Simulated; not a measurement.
# Run report: Al12O, geometry relaxation (part 1 of 2)

The run: geometry relaxation of Al12O (slab, 13 atoms in the cell). Method and program: DFT, PBE, plane waves, PAW, PAW set soft_1, no spin polarisation.

The structure derives from an entry of the Crystallography Open Database. The input holds or restrains some coordinates. Forces given for the steps count only the free coordinates.

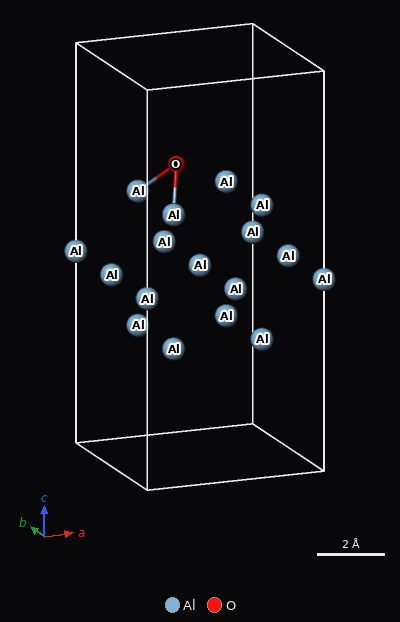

Fig. 1: The structure as given in the input (ball-and-stick view of the cell of the calculation, with the vacuum cut short, seen slightly off an axis). An atom can appear more than once, as a periodic image.

### Summary

```tsv
quantity	value
outcome	converged under the restraints of the input
electrons treated	42
free energy	−7013.6038 eV
Fermi energy	−0.804 eV
gap on the k-point mesh	none (metallic)
final volume	642.27 Å³
largest force (length of the vector) at the end, held atoms and coordinates included	1.977 eV/Å
hardware	1 thread of AMD EPYC (Zen 3), 32 GiB of memory available, shared host
wall time	63 s
peak memory	0.74 GiB
```

### The input
```yaml
crystal:
  lattice:
    - [5.7135165838, 0.0, 0.0]
    - [0.0, 5.7135165838, 0.0]
    - [0.0, 0.0, 19.6746954361]
  atoms:
    - { symbol: Al, position: [0.25, 0.25, 0.203306832] }
    - { symbol: Al, position: [0.25, 0.75, 0.203306832] }
    - { symbol: Al, position: [0.75, 0.25, 0.203306832] }
    - { symbol: Al, position: [0.75, 0.75, 0.203306832] }
    - { symbol: Al, position: [0.0, 0.0, 0.3092728611] }
    - { symbol: Al, position: [0.0, 0.5, 0.3092728611] }
    - { symbol: Al, position: [0.5, 0.0, 0.3092728611] }
    - { symbol: Al, position: [0.5, 0.5, 0.3092728611] }
    - { symbol: Al, position: [0.25, 0.25, 0.415492858] }
    - { symbol: Al, position: [0.25, 0.75, 0.415492858] }
    - { symbol: Al, position: [0.75, 0.25, 0.415492858] }
    - { symbol: Al, position: [0.75, 0.75, 0.415492858] }
    - { symbol: O, position: [0.3333333333, 0.4166666667, 0.480307456] }
basis:
  ecutwfc: 420
kpoints:
  mp_grid: { grid: [5, 5, 1] }
hamiltonian:
  xc: pbe
  pseudopotentials: { kind: paw, paw: { folder: soft_1 } }
scf:
  occupations: { method: gaussian, width: 0.1 }
output:
  forces: true
  eigenvalues: true
relax:
  adjacent_minimum: "off"
  f_tol: 0.025
  max_steps: 16
  constraints:
    - { sites: [0, 1, 2, 3, 4, 5, 6, 7, 8, 9, 10, 11] }
    - { sites: [12], fix: xy }
efield:
  axis: 3
  dipole_correction: true
  ramp_width: 0.04
```

Command:
```bash
dft run input.yaml --threads 1 --pin off --max-ram 3072MiB --backend cpu --events-out ev --progress --plain --runs-dir out
```

### The program's output
```
Engine: dft, x86_64-unknown-linux-gnu
Pseudopotentials: kind: paw
Pseudopotential: Al, paw, valence charge 3, recommended cutoff 420 eV (normal), [file]
Pseudopotential: O, paw, valence charge 6, recommended cutoff 420 eV (normal), [file]
Functional definition: PBE
  parameter kappa = 0.804
  parameter beta = 0.06672455060314922
  exchange = pbe_x(kappa = kappa, mu = beta*pi^2/3)
  correlation = pbe_c(beta = beta)
Crystal: 13 atoms, lattice volume = 642.266 Å³
Basis set: ecut = 420 eV, 12653 PW (Γ), exchange–correlation on 80×80×270 points (8 copies of the dense FFT grid, shifted against one another)
Bands: 34, of which v1, the nominal top of the filled ones, is band 21 counted from 1 (20 counted from 0)
Symmetry: 1 space group operations
Space group: P1 (ITA 1), of the structure as read, at distance tolerance 8.6e-5 Å
k-points: 13 of 25 (time reversal used)
Non-local potential: Al, projectors of the file, l = 0: 2, l = 1: 2, l = 2: 1
Non-local potential: O, projectors of the file, l = 0: 2, l = 1: 2, l = 2: 1
PAW form: soft (Blöchl's): semilocal exchange-correlation on the pseudo side does not see the compensation charge
PAW one-centre angular grid: Al, 110 points (default); XC on 64 Gauss nodes
PAW one-centre angular grid: O, 110 points (default); XC on 64 Gauss nodes
Initial density: superposition of atomic densities (neutral atoms: chi_scale 0, normalization atom)
Initial wavefunctions: pseudopotential atomic-orbital guess
Functional: x = pbe(κ = 0.804, μ = 0.2195149727645171), c = pbe(β = 0.06672455060314922)
SCF iter   1: F=—  HF=-7017.906249 eV  |F-HF|=—  |Δ(HF+E_count)|=         —  Δρ=3.97e-2  dr2=1.89e1  ethr=3.10e-3  p=0.000 e·Å  D=1.33e-7 V/Å  ΔV_dip=-0.00 eV  dr2_dipole=1.68e0  V_vac-E_F(+/−)=6.31/6.31 eV  ⟨swp⟩=9.6  Hψ=2766  notcnv=0
efield: sawtooth ramp at fractional position 0.8218 (placed from the atoms, in the widest stretch of the axis that holds none; the zero of the levels goes with the place), width 0.0400; the density the first Hamiltonian is built on has a dipole p = 0.000 e·Å; the dipole correction subtracts the counter field D = 1.33e-7 V/Å, which shifts the + side's vacuum level by -0.00 eV against the − side's; the planar-averaged density in the ramp window peaks in size at 1.5e-7 e/Å³
preconditioner: auto → LDOS  [metal: Δε(μ)=0.028 eV  Ē_g=6.520 eV  σ=0.100 eV  W_gap=0.15  n_scr=66 (ndim 8)  ℏωp=9.3 eV  f_vac=0.506  D(μ)=6.36/eV (n_scr^D=28)  β→1.0]
SCF iter   2: F=—  HF=-7014.148127 eV  |F-HF|=—  |Δ(HF+E_count)|=    3.76e0  Δρ=2.80e-2  dr2=4.66e0  ethr=3.10e-3  p=-0.120 e·Å  D=-3.37e-2 V/Å  ΔV_dip=0.66 eV  dr2_dipole=1.13e-1  V_vac-E_F(+/−)=5.21/4.55 eV  ⟨swp⟩=4.0  Hψ=1308  notcnv=0  defer=68
SCF iter   3: F=—  HF=-7013.664422 eV  |F-HF|=—  |Δ(HF+E_count)|=   4.84e-1  Δρ=6.30e-3  dr2=4.34e-1  ethr=3.10e-3  p=-0.141 e·Å  D=-3.98e-2 V/Å  ΔV_dip=0.78 eV  dr2_dipole=5.09e-2  V_vac-E_F(+/−)=5.53/4.75 eV  ⟨swp⟩=2.0  Hψ=903  notcnv=0  defer=84
SCF iter   4: F=—  HF=-7013.606432 eV  |F-HF|=—  |Δ(HF+E_count)|=   5.80e-2  Δρ=9.63e-4  dr2=2.40e-2  ethr=1.03e-3  p=-0.186 e·Å  D=-5.25e-2 V/Å  ΔV_dip=1.03 eV  dr2_dipole=1.26e-4  V_vac-E_F(+/−)=5.56/4.52 eV  ⟨swp⟩=2.0  Hψ=589  notcnv=0  defer=85
SCF iter   5: F=—  HF=-7013.603908 eV  |F-HF|=—  |Δ(HF+E_count)|=   2.52e-3  Δρ=5.18e-4  dr2=5.75e-3  ethr=5.71e-5  p=-0.194 e·Å  D=-5.47e-2 V/Å  ΔV_dip=1.08 eV  dr2_dipole=9.86e-4  V_vac-E_F(+/−)=5.51/4.44 eV  ⟨swp⟩=2.1  Hψ=675  notcnv=0  defer=85
SCF iter   6: F=—  HF=-7013.603680 eV  |F-HF|=—  |Δ(HF+E_count)|=   2.29e-4  Δρ=2.31e-4  dr2=6.55e-4  ethr=1.37e-5  p=-0.193 e·Å  D=-5.45e-2 V/Å  ΔV_dip=1.07 eV  dr2_dipole=7.51e-5  V_vac-E_F(+/−)=5.49/4.42 eV  ⟨swp⟩=1.8  Hψ=454  notcnv=0  defer=85
SCF iter   7: F=—  HF=-7013.603678 eV  |F-HF|=—  |Δ(HF+E_count)|=   1.78e-6  Δρ=4.62e-5  dr2=2.55e-5  ethr=1.56e-6  p=-0.194 e·Å  D=-5.46e-2 V/Å  ΔV_dip=1.07 eV  dr2_dipole=9.23e-7  V_vac-E_F(+/−)=5.48/4.41 eV  ⟨swp⟩=2.0  Hψ=543  notcnv=0  defer=85
SCF iter   8: F=-7013.603680 eV  HF=-7013.603682 eV  |F-HF|=1.45e-6  |Δ(HF+E_count)|=   3.97e-6  Δρ=1.29e-5  dr2=2.72e-6  ethr=3.72e-8  p=-0.194 e·Å  D=-5.46e-2 V/Å  ΔV_dip=1.07 eV  dr2_dipole=3.44e-7  V_vac-E_F(+/−)=5.48/4.41 eV  ⟨swp⟩=21.1  Hψ=3418  notcnv=0
SCF 1 converged in 8 iterations: F = -7013.603680 eV  dr2 = 2.72e-6
  greatest PAW one-centre occupation: 0.874 electrons in one spin orbital (limit 2), on the O atom at site 12 (counted from 0), in its partial waves of l = 0
relax step   1: F+E_penalty+E_count = -7013.60368036 eV  Δ(F+E_penalty+E_count) = +0.000e0 eV  max|allowed force component| = 5.983e-2 eV/Å  Δτ_max = 0.0000 Å  (8 SCF iters, dr2 threshold 1.56e-5 eV, accepted)
Initial density: handed on by an earlier stage of this run
Initial wavefunctions: those handed on with the density
iter 1 solved again at ethr=4.45e-8 eV; its pass at ethr=3.10e-3 eV (dr2=1.87e-5 eV) is discarded
SCF iter   1: F=—  HF=-7013.603844 eV  |F-HF|=—  |Δ(HF+E_count)|=         —  Δρ=5.23e-5  dr2=1.71e-5  ethr=4.45e-8  p=-0.194 e·Å  D=-5.46e-2 V/Å  ΔV_dip=1.07 eV  dr2_dipole=5.52e-7  V_vac-E_F(+/−)=5.48/4.41 eV  ⟨swp⟩=2.0  Hψ=1279  notcnv=0
efield: sawtooth ramp at fractional position 0.8218 (handed on by an earlier solve), width 0.0400; the density the first Hamiltonian is built on has a dipole p = -0.194 e·Å; the dipole correction subtracts the counter field D = -5.46e-2 V/Å, which shifts the + side's vacuum level by +1.07 eV against the − side's; the planar-averaged density in the ramp window peaks in size at 9.5e-7 e/Å³
preconditioner: auto → LDOS  [metal: Δε(μ)=0.027 eV  Ē_g=5.928 eV  σ=0.100 eV  W_gap=0.15  n_scr=66 (ndim 8)  ℏωp=9.3 eV  f_vac=0.530  D(μ)=9.05/eV (n_scr^D=48)  β→1.0]
SCF iter   2: F=—  HF=-7013.603745 eV  |F-HF|=—  |Δ(HF+E_count)|=   9.87e-5  Δρ=1.66e-5  dr2=2.48e-6  ethr=4.08e-8  p=-0.194 e·Å  D=-5.47e-2 V/Å  ΔV_dip=1.08 eV  dr2_dipole=4.66e-7  V_vac-E_F(+/−)=5.49/4.41 eV  ⟨swp⟩=2.0  Hψ=627  notcnv=0
SCF iter   3: F=—  HF=-7013.603747 eV  |F-HF|=—  |Δ(HF+E_count)|=   1.34e-6  Δρ=4.94e-6  dr2=5.74e-7  ethr=5.91e-9  p=-0.194 e·Å  D=-5.47e-2 V/Å  ΔV_dip=1.08 eV  dr2_dipole=1.56e-7  V_vac-E_F(+/−)=5.48/4.41 eV  ⟨swp⟩=2.0  Hψ=599  notcnv=0
SCF iter   4: F=—  HF=-7013.603747 eV  |F-HF|=—  |Δ(HF+E_count)|=   2.16e-7  Δρ=3.10e-6  dr2=1.21e-7  ethr=1.37e-9  p=-0.194 e·Å  D=-5.47e-2 V/Å  ΔV_dip=1.08 eV  dr2_dipole=3.11e-8  V_vac-E_F(+/−)=5.48/4.41 eV  ⟨swp⟩=2.8  Hψ=675  notcnv=0
SCF iter   5: F=-7013.603747 eV  HF=-7013.603747 eV  |F-HF|=3.71e-9  |Δ(HF+E_count)|=   1.83e-8  Δρ=4.41e-7  dr2=6.67e-9  ethr=2.38e-10  p=-0.194 e·Å  D=-5.47e-2 V/Å  ΔV_dip=1.08 eV  dr2_dipole=2.58e-9  V_vac-E_F(+/−)=5.48/4.41 eV  ⟨swp⟩=7.8  Hψ=1775  notcnv=0
SCF 2 converged in 5 iterations: F = -7013.603747 eV  dr2 = 6.67e-9
relax step   2: F+E_penalty+E_count = -7013.60374695 eV  Δ(F+E_penalty+E_count) = -6.659e-5 eV  max|allowed force component| = 3.398e-2 eV/Å  Δτ_max = 0.0014 Å  (5 SCF iters, accepted)
SCF iter   1: F=—  HF=-7013.603887 eV  |F-HF|=—  |Δ(HF+E_count)|=         —  Δρ=7.41e-5  dr2=3.13e-5  ethr=7.07e-7  p=-0.194 e·Å  D=-5.47e-2 V/Å  ΔV_dip=1.08 eV  dr2_dipole=6.55e-8  V_vac-E_F(+/−)=5.48/4.41 eV  ⟨swp⟩=2.0  Hψ=906  notcnv=0
efield: sawtooth ramp at fractional position 0.8218 (handed on by an earlier solve), width 0.0400; the density the first Hamiltonian is built on has a dipole p = -0.194 e·Å; the dipole correction subtracts the counter field D = -5.47e-2 V/Å, which shifts the + side's vacuum level by +1.08 eV against the − side's; the planar-averaged density in the ramp window peaks in size at 9.1e-7 e/Å³
preconditioner: auto → LDOS  [metal: Δε(μ)=0.028 eV  Ē_g=5.927 eV  σ=0.100 eV  W_gap=0.15  n_scr=66 (ndim 8)  ℏωp=9.3 eV  f_vac=0.530  D(μ)=9.05/eV (n_scr^D=50)  β→1.0]
SCF iter   2: F=—  HF=-7013.603774 eV  |F-HF|=—  |Δ(HF+E_count)|=   1.13e-4  Δρ=2.11e-5  dr2=2.93e-6  ethr=7.45e-8  p=-0.195 e·Å  D=-5.49e-2 V/Å  ΔV_dip=1.08 eV  dr2_dipole=1.79e-7  V_vac-E_F(+/−)=5.49/4.41 eV  ⟨swp⟩=2.0  Hψ=812  notcnv=0
SCF iter   3: F=—  HF=-7013.603776 eV  |F-HF|=—  |Δ(HF+E_count)|=   2.47e-6  Δρ=6.67e-6  dr2=5.19e-7  ethr=6.97e-9  p=-0.195 e·Å  D=-5.48e-2 V/Å  ΔV_dip=1.08 eV  dr2_dipole=4.23e-8  V_vac-E_F(+/−)=5.49/4.41 eV  ⟨swp⟩=2.1  Hψ=637  notcnv=0
SCF iter   4: F=-7013.603777 eV  HF=-7013.603777 eV  |F-HF|=1.81e-8  |Δ(HF+E_count)|=   4.07e-7  Δρ=3.31e-6  dr2=9.71e-8  ethr=2.38e-10  p=-0.195 e·Å  D=-5.48e-2 V/Å  ΔV_dip=1.08 eV  dr2_dipole=1.00e-8  V_vac-E_F(+/−)=5.49/4.41 eV  ⟨swp⟩=9.4  Hψ=2121  notcnv=0
SCF 3 converged in 4 iterations: F = -7013.603777 eV  dr2 = 9.71e-8
relax step   3: F+E_penalty+E_count = -7013.60377682 eV  Δ(F+E_penalty+E_count) = -2.987e-5 eV  max|allowed force component| = 5.070e-4 eV/Å  Δτ_max = 0.0018 Å  (4 SCF iters, accepted)
```

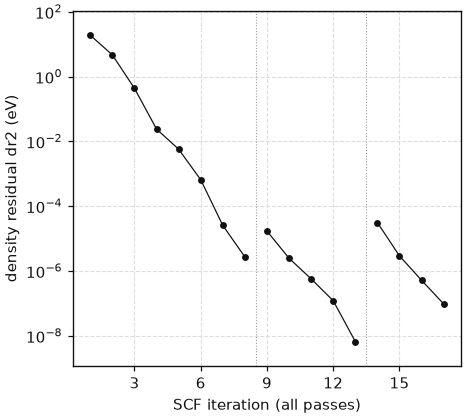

Fig. 2: Convergence of the self-consistent field: density residual dr2 against the SCF iteration. The dotted lines part the SCF passes of the relaxation: geometry steps, rejected trials and re-solves on a re-selected basis. The passes take 8, 5 and 4 iterations.

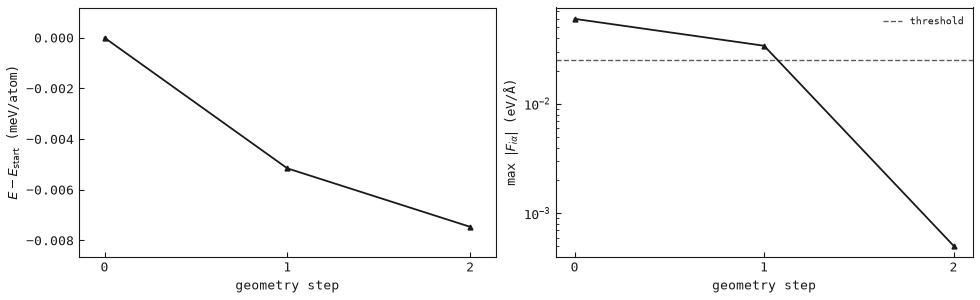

Fig. 3: Progress of the restrained relaxation, step by step (the first geometry is step 0 here and step 1 in the log). The energy falls by next to nothing (0.0 meV per atom) in 2 geometry steps. The largest force component goes from 0.06 to 0.00051 eV/Å. No atom moves by more than 0.005 Å. The cell stays as it was.
